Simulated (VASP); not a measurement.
# Native point defects of GaCo, part 2 of 7

Aim: formation energies of the vacancies and antisites of GaCo, in the two limits of its composition. The start is a cell from a database of measured crystal structures.

VASP 6.6.1, plane waves and PAW; the level of theory is named at each step.

So far. Step 2 (Relaxing the host crystal): The run ended after 3 ionic steps, 0.022 eV below its first step, once forces and stress met EDIFFG = -0.02.

### 3. The perfect supercell

This step: PBEsol, spin-polarised from a ferromagnetic start; plane waves and PAW (Ga, Co) (VASP 6.6.1).

System of this step: GaCo. The cell holds 54 atoms: 27 Ga and 27 Co. Cell: a = 8.521 Å, b = 8.521 Å, c = 8.521 Å, α = 90.0°, β = 90.0°, γ = 90.0°. It derives from GaCo.

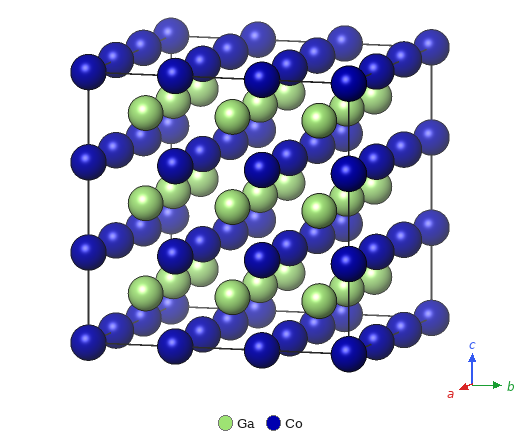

The cell of this step (gallium green, cobalt blue). Some periodic images of atoms are drawn too.

The same cell, mesh and cutoff without the defect give the energy to subtract and, in a gapped host, the band edges to count from, so that most errors cancel.

File INCAR:

```
SYSTEM = GaCo
PREC = Normal
ENCUT = 300
EDIFF = 1E-05
NELM = 120
ISMEAR = 1
SIGMA = 0.2
LREAL = Auto
ALGO = Fast
GGA = PS
NBANDS = 232
ISPIN = 2
MAGMOM = 0 0 0 0 0 0 0 0 0 0 0 0 0 0 0 0 0 0 0 0 0 0 0 0 0 0 0 2 2 2 2 2 2 2 2 2 2 2 2 2 2 2 2 2 2 2 2 2 2 2 2 2 2 2
LASPH = .TRUE.
LMAXMIX = 4
LORBIT = 11
LWAVE = .FALSE.
LCHARG = .FALSE.
KPAR = 4
NCORE = 2
```

File POSCAR:

```
GaCo
1.0
    8.5214324964      0.0000000000      0.0000000000
    0.0000000000      8.5214324964      0.0000000000
    0.0000000000      0.0000000000      8.5214324964
Ga Co
27 27
Direct
    0.1666666667      0.1666666667      0.1666666667
    0.1666666667      0.1666666667      0.5000000000
    0.1666666667      0.1666666667      0.8333333333
    0.1666666667      0.5000000000      0.1666666667
    0.1666666667      0.5000000000      0.5000000000
    0.1666666667      0.5000000000      0.8333333333
    0.1666666667      0.8333333333      0.1666666667
    0.1666666667      0.8333333333      0.5000000000
    0.1666666667      0.8333333333      0.8333333333
    0.5000000000      0.1666666667      0.1666666667
    0.5000000000      0.1666666667      0.5000000000
    0.5000000000      0.1666666667      0.8333333333
    0.5000000000      0.5000000000      0.1666666667
    0.5000000000      0.5000000000      0.5000000000
    0.5000000000      0.5000000000      0.8333333333
    0.5000000000      0.8333333333      0.1666666667
    0.5000000000      0.8333333333      0.5000000000
    0.5000000000      0.8333333333      0.8333333333
    0.8333333333      0.1666666667      0.1666666667
    0.8333333333      0.1666666667      0.5000000000
    0.8333333333      0.1666666667      0.8333333333
    0.8333333333      0.5000000000      0.1666666667
    0.8333333333      0.5000000000      0.5000000000
    0.8333333333      0.5000000000      0.8333333333
    0.8333333333      0.8333333333      0.1666666667
    0.8333333333      0.8333333333      0.5000000000
    0.8333333333      0.8333333333      0.8333333333
    0.0000000000      0.0000000000      0.0000000000
    0.0000000000      0.0000000000      0.3333333333
    0.0000000000      0.0000000000      0.6666666667
    0.0000000000      0.3333333333      0.0000000000
    0.0000000000      0.3333333333      0.3333333333
    0.0000000000      0.3333333333      0.6666666667
    0.0000000000      0.6666666667      0.0000000000
    0.0000000000      0.6666666667      0.3333333333
    0.0000000000      0.6666666667      0.6666666667
    0.3333333333      0.0000000000      0.0000000000
    0.3333333333      0.0000000000      0.3333333333
    0.3333333333      0.0000000000      0.6666666667
    0.3333333333      0.3333333333      0.0000000000
    0.3333333333      0.3333333333      0.3333333333
    0.3333333333      0.3333333333      0.6666666667
    0.3333333333      0.6666666667      0.0000000000
    0.3333333333      0.6666666667      0.3333333333
    0.3333333333      0.6666666667      0.6666666667
    0.6666666667      0.0000000000      0.0000000000
    0.6666666667      0.0000000000      0.3333333333
    0.6666666667      0.0000000000      0.6666666667
    0.6666666667      0.3333333333      0.0000000000
    0.6666666667      0.3333333333      0.3333333333
    0.6666666667      0.3333333333      0.6666666667
    0.6666666667      0.6666666667      0.0000000000
    0.6666666667      0.6666666667      0.3333333333
    0.6666666667      0.6666666667      0.6666666667
```

File KPOINTS:

```
Automatic mesh
0
Monkhorst-Pack
3 3 3
0 0 0
```

PAW data sets: Ga and Co (PBE family, release 64).

The run is started by

```sh
$ mpirun -np 8 vasp_std
```

What it wrote:

```text
[banner, memory and clock lines left out]
running    8 mpi-ranks, on    1 nodes
 distrk:  each k-point on    2 cores,    4 groups
 distr:  one band on    2 cores,    1 groups

 POSCAR found type information on POSCAR GaCo
 POSCAR found :  2 types and      54 ions
 [... a notice as in an earlier step ...]

 LDA part: xc-table for (Slater+PW92), standard interpolation
 POSCAR, INCAR and KPOINTS ok, starting setup
 FFT: planning ... GRIDC
 FFT: planning ... GRID_SOFT
 FFT: planning ... GRID
 WAVECAR not read
 entering main loop
       N       E                     dE             d eps       ncg     rms          rms(c)
DAV:   1     0.194230166803E+04    0.19423E+04   -0.88903E+04  3712   0.102E+03
DAV:   2    -0.133109064197E+03   -0.20754E+04   -0.19491E+04  3712   0.292E+02
DAV:   3    -0.333821376380E+03   -0.20071E+03   -0.17577E+03  3952   0.107E+02
DAV:   4    -0.343029527381E+03   -0.92082E+01   -0.89308E+01  4424   0.234E+01
DAV:   5    -0.343251863077E+03   -0.22234E+00   -0.22141E+00  4840   0.306E+00    0.612E+01
RMM:   6    -0.368803088853E+03   -0.25551E+02   -0.51268E+02  3883   0.730E+01    0.653E+01
RMM:   7    -0.317680515028E+03    0.51123E+02   -0.17873E+02  3717   0.473E+01    0.181E+01
RMM:   8    -0.318524687500E+03   -0.84417E+00   -0.27929E+00  3906   0.283E+00    0.726E+00
RMM:   9    -0.318809567642E+03   -0.28488E+00   -0.55816E-01  4005   0.176E+00    0.355E+00
RMM:  10    -0.318862105637E+03   -0.52538E-01   -0.11716E-01  4209   0.635E-01    0.135E+00
RMM:  11    -0.318870244937E+03   -0.81393E-02   -0.27627E-02  4502   0.286E-01    0.829E-01
RMM:  12    -0.318873270633E+03   -0.30257E-02   -0.64150E-03  4404   0.149E-01    0.216E-01
RMM:  13    -0.318873841691E+03   -0.57106E-03   -0.20406E-03  4429   0.118E-01    0.140E-01
RMM:  14    -0.318874278701E+03   -0.43701E-03   -0.83395E-04  4610   0.550E-02    0.130E-01
RMM:  15    -0.318874272875E+03    0.58264E-05   -0.19092E-04  4395   0.264E-02    0.134E-01
RMM:  16    -0.318874288910E+03   -0.16035E-04   -0.31125E-05  2672   0.126E-02    0.132E-01
RMM:  17    -0.318874582887E+03   -0.29398E-03   -0.27317E-04  4402   0.406E-02    0.111E-01
RMM:  18    -0.318874937248E+03   -0.35436E-03   -0.19993E-03  6255   0.106E-01    0.732E-02
RMM:  19    -0.318875047612E+03   -0.11036E-03   -0.31149E-04  4771   0.443E-02    0.458E-02
RMM:  20    -0.318875054877E+03   -0.72652E-05   -0.14585E-04  4203   0.274E-02    0.245E-02
RMM:  21    -0.318875084698E+03   -0.29820E-04   -0.96444E-05  3454   0.266E-02    0.125E-02
RMM:  22    -0.318875086314E+03   -0.16159E-05   -0.86463E-06  2241   0.585E-03
   1 F= -.31887509E+03 E0= -.31886845E+03  d E =-.199153E-01  mag=     0.0017
```

Wall time 78 s (8 MPI ranks of Intel Xeon 6975P-C (Granite Rapids), shared host); peak memory 2.9 GiB; 8.2 min of CPU time.

From OUTCAR (step 3):

```text
  LATTYP: Found a simple cubic cell.
 ALAT       =     8.5214324964

The static configuration has the point symmetry O_h .

 Found      4 irreducible k-points:

   k-points           NKPTS =      4   k-points in BZ     NKDIM =      4   number of bands    NBANDS=    232

   dimension x,y,z NGX =    36 NGY =   36 NGZ =   36
   dimension x,y,z NGXF=    72 NGYF=   72 NGZF=   72

   ENCUT  =  300.0 eV  22.05 Ry    4.70 a.u.  12.03 12.03 12.03*2*pi/ulx,y,z

   NELECT =     324.0000    total number of electrons

 E-fermi :   7.8667

 spin component 1
 k-point     1 :       0.0000    0.0000    0.0000
  band No.  band energies     occupation
    ...
    158       7.1148      1.00000
    159       7.1148      1.00000
    160       7.1148      1.00000
    161       7.1148      1.00000
    162       7.1148      1.00000
    163       8.2432     -0.01147
    164       8.2432     -0.01147
    165       8.2432     -0.01147
    166       8.2432     -0.01147
    167       8.2432     -0.01147
    ...

 k-point     2 :       0.3333    0.0000    0.0000
  band No.  band energies     occupation
    ...
    158       7.1160      1.00000
    159       7.8644      0.50958
    160       7.8644      0.50958
    161       7.8644      0.50958
    162       7.8644      0.50958
    163       7.8922      0.39290
    164       7.8922      0.39290
    165       7.8922      0.39289
    166       7.8922      0.39289
    167       7.9967      0.05872
    ...

 k-point     3 :       0.3333    0.3333    0.0000
  band No.  band energies     occupation
    ...
    157       7.3309      1.00050
    158       7.3309      1.00050
    159       7.4670      1.00804
    160       7.4670      1.00804
    161       7.6861      1.01193
    162       7.9928      0.06671
    163       7.9928      0.06671
    164       8.0015      0.04946
    165       8.0015      0.04946
    166       8.0372     -0.00228
    ...

 k-point     4 :       0.3333    0.3333    0.3333
  band No.  band energies     occupation
    ...
    161       7.6870      1.01111
    162       7.7812      0.82768
    163       7.7812      0.82768
    164       7.7812      0.82768
    165       8.0267      0.00999
    166       8.0267      0.00999
    167       8.0267      0.00999
    168       8.0709     -0.02718
    169       8.0709     -0.02718
    170       8.0709     -0.02718
    ...

  Total        1.5419362      1.5419362      1.5419362     -0.0000000      0.0000000      0.0000000
  in kB        3.9924469      3.9924469      3.9924469     -0.0000000      0.0000000      0.0000000
  external PRESSURE =       3.9924469 kB  Pullay stress =       0.0000000 kB

  energy-cutoff  :      300.00
  volume of cell :      618.78
      direct lattice vectors                 reciprocal lattice vectors
     8.521432496  0.000000000  0.000000000     0.117351161  0.000000000  0.000000000
     0.000000000  8.521432496  0.000000000     0.000000000  0.117351161  0.000000000
     0.000000000  0.000000000  8.521432496     0.000000000  0.000000000  0.117351161

 POSITION                                       TOTAL-FORCE (eV/Angst)
 -----------------------------------------------------------------------------------
      1.42024      1.42024      1.42024         0.000000      0.000000     -0.000000
      1.42024      1.42024      4.26072        -0.000000      0.000000     -0.000000
      1.42024      1.42024      7.10119        -0.000000     -0.000000      0.000000
      1.42024      4.26072      1.42024         0.000000     -0.000000      0.000000
      1.42024      4.26072      4.26072         0.000000     -0.000000      0.000000
      1.42024      4.26072      7.10119         0.000000     -0.000000     -0.000000
      1.42024      7.10119      1.42024         0.000000     -0.000000     -0.000000
      1.42024      7.10119      4.26072         0.000000     -0.000000     -0.000000
      1.42024      7.10119      7.10119        -0.000000      0.000000      0.000000
      4.26072      1.42024      1.42024        -0.000000     -0.000000     -0.000000
      4.26072      1.42024      4.26072        -0.000000     -0.000000      0.000000
      4.26072      1.42024      7.10119        -0.000000     -0.000000      0.000000
      4.26072      4.26072      1.42024        -0.000000     -0.000000      0.000000
      4.26072      4.26072      4.26072        -0.000000     -0.000000      0.000000
      4.26072      4.26072      7.10119        -0.000000     -0.000000     -0.000000
      4.26072      7.10119      1.42024        -0.000000     -0.000000     -0.000000
      4.26072      7.10119      4.26072        -0.000000      0.000000      0.000000
      4.26072      7.10119      7.10119        -0.000000      0.000000      0.000000
      7.10119      1.42024      1.42024        -0.000000     -0.000000     -0.000000
      7.10119      1.42024      4.26072        -0.000000     -0.000000     -0.000000
      7.10119      1.42024      7.10119        -0.000000     -0.000000     -0.000000
      7.10119      4.26072      1.42024        -0.000000     -0.000000      0.000000
      7.10119      4.26072      4.26072        -0.000000     -0.000000      0.000000
      7.10119      4.26072      7.10119        -0.000000     -0.000000      0.000000
      7.10119      7.10119      1.42024        -0.000000     -0.000000     -0.000000
      7.10119      7.10119      4.26072        -0.000000     -0.000000      0.000000
      7.10119      7.10119      7.10119        -0.000000      0.000000      0.000000
      0.00000      0.00000      0.00000        -0.000000     -0.000000      0.000000
      0.00000      0.00000      2.84048        -0.000000      0.000000     -0.000000
      0.00000      0.00000      5.68095        -0.000000     -0.000000      0.000000
      0.00000      2.84048      0.00000        -0.000000     -0.000000      0.000000
      0.00000      2.84048      2.84048        -0.000000     -0.000000     -0.000000
      0.00000      2.84048      5.68095        -0.000000      0.000000      0.000000
      0.00000      5.68095      0.00000        -0.000000     -0.000000     -0.000000
      0.00000      5.68095      2.84048        -0.000000     -0.000000     -0.000000
      0.00000      5.68095      5.68095        -0.000000      0.000000      0.000000
      2.84048      0.00000      0.00000        -0.000000      0.000000      0.000000
      2.84048      0.00000      2.84048        -0.000000      0.000000     -0.000000
[...]
-----------------------------------------------------------------------------------
    total drift:                                0.000000      0.000000      0.000000

  FREE ENERGIE OF THE ION-ELECTRON SYSTEM (eV)
  ---------------------------------------------------
  free  energy   TOTEN  =      -318.8750863138 eV

  energy  without entropy=     -318.8551709771  energy(sigma->0) =     -318.86844787

 total charge
# of ion       s       p       d       tot
------------------------------------------
    1        1.091   1.430   0.254   2.774
    2        1.091   1.430   0.254   2.774
    3        1.091   1.430   0.254   2.774
    4        1.091   1.430   0.254   2.774
    5        1.091   1.430   0.254   2.774
    6        1.091   1.430   0.254   2.774
    7        1.091   1.430   0.254   2.774
    8        1.091   1.430   0.254   2.774
    9        1.091   1.430   0.254   2.774
   10        1.091   1.430   0.254   2.774
   11        1.091   1.430   0.254   2.774
   12        1.091   1.430   0.254   2.774
   13        1.091   1.430   0.254   2.774
   14        1.091   1.430   0.254   2.774
   15        1.091   1.430   0.254   2.774
   16        1.091   1.430   0.254   2.774
   17        1.091   1.430   0.254   2.774
   18        1.091   1.430   0.254   2.774
   19        1.091   1.430   0.254   2.774
   20        1.091   1.430   0.254   2.774
   21        1.091   1.430   0.254   2.774
   22        1.091   1.430   0.254   2.774
   23        1.091   1.430   0.254   2.774
   24        1.091   1.430   0.254   2.774
   25        1.091   1.430   0.254   2.774
   26        1.091   1.430   0.254   2.774
   27        1.091   1.430   0.254   2.774
   28        0.399   0.480   7.526   8.406
   29        0.399   0.480   7.526   8.406
   30        0.399   0.480   7.526   8.406
   31        0.399   0.480   7.526   8.406
   32        0.399   0.480   7.526   8.406
   33        0.399   0.480   7.526   8.406
   34        0.399   0.480   7.526   8.406
   35        0.399   0.480   7.526   8.406
   36        0.399   0.480   7.526   8.406
   37        0.399   0.480   7.526   8.406
[...]
--------------------------------------------------
tot         40.234  51.565 210.063 301.862

 magnetization (x)
# of ion       s       p       d       tot
------------------------------------------
    1       -0.000   0.000   0.000   0.000
    2       -0.000   0.000   0.000   0.000
    3       -0.000   0.000   0.000   0.000
    4       -0.000   0.000   0.000   0.000
    5       -0.000   0.000   0.000   0.000
    6       -0.000   0.000   0.000   0.000
    7       -0.000   0.000   0.000   0.000
    8       -0.000   0.000   0.000   0.000
    9       -0.000   0.000   0.000   0.000
   10       -0.000   0.000   0.000   0.000
   11       -0.000   0.000   0.000   0.000
   12       -0.000   0.000   0.000   0.000
   13       -0.000   0.000   0.000   0.000
   14       -0.000   0.000   0.000   0.000
   15       -0.000   0.000   0.000   0.000
   16       -0.000   0.000   0.000   0.000
   17       -0.000   0.000   0.000   0.000
   18       -0.000   0.000   0.000   0.000
   19       -0.000   0.000   0.000   0.000
   20       -0.000   0.000   0.000   0.000
   21       -0.000   0.000   0.000   0.000
   22       -0.000   0.000   0.000   0.000
   23       -0.000   0.000   0.000   0.000
   24       -0.000   0.000   0.000   0.000
   25       -0.000   0.000   0.000   0.000
   26       -0.000   0.000   0.000   0.000
   27       -0.000   0.000   0.000   0.000
   28       -0.000   0.000  -0.000  -0.000
   29       -0.000   0.000  -0.000  -0.000
   30       -0.000   0.000  -0.000  -0.000
   31       -0.000   0.000  -0.000  -0.000
   32       -0.000   0.000  -0.000  -0.000
   33       -0.000   0.000  -0.000  -0.000
   34       -0.000   0.000  -0.000  -0.000
   35       -0.000   0.000  -0.000  -0.000
   36       -0.000   0.000  -0.000  -0.000
   37       -0.000   0.000  -0.000  -0.000
[...]
--------------------------------------------------
tot         -0.000   0.000  -0.000  -0.000

[... 1 part as in an earlier step ...]

[... 7 further parts left out ...]
```

The k-mesh is coarse for a metal.

Numbers from this step:

```yaml
electronic_cycles: 22
electrons: 324
free_energy_toten: -318.8751 eV
energy_at_zero_smearing: -318.8684 eV
fermi_energy: 7.867 eV
```

The spin moment in the PAW sphere vanishes on all atoms.

The host is treated as a metal, as its relaxation found a gap under 0.3 eV or none, and only the neutral defect is run.

[end of part 2 of 7]

[Lines on the potential files, build, host, timing and source positions are cut from VASP's logs without a mark.]

[Logs are printed without paths, hosts, clocks, repeated set-up lines and the standing remarks that a program may print on its own settings, such as how far it seeks lower states.]

[Hosts, paths, dates, database ids (printed as entryN), source tags and the programs' standing remarks are cut or masked in the printed files.]

[Runs that stopped without an error message from VASP are left out.]

[In band tables of VASP the shares of atoms and orbitals are scaled to a sum of 1 inside the atoms' spheres.]
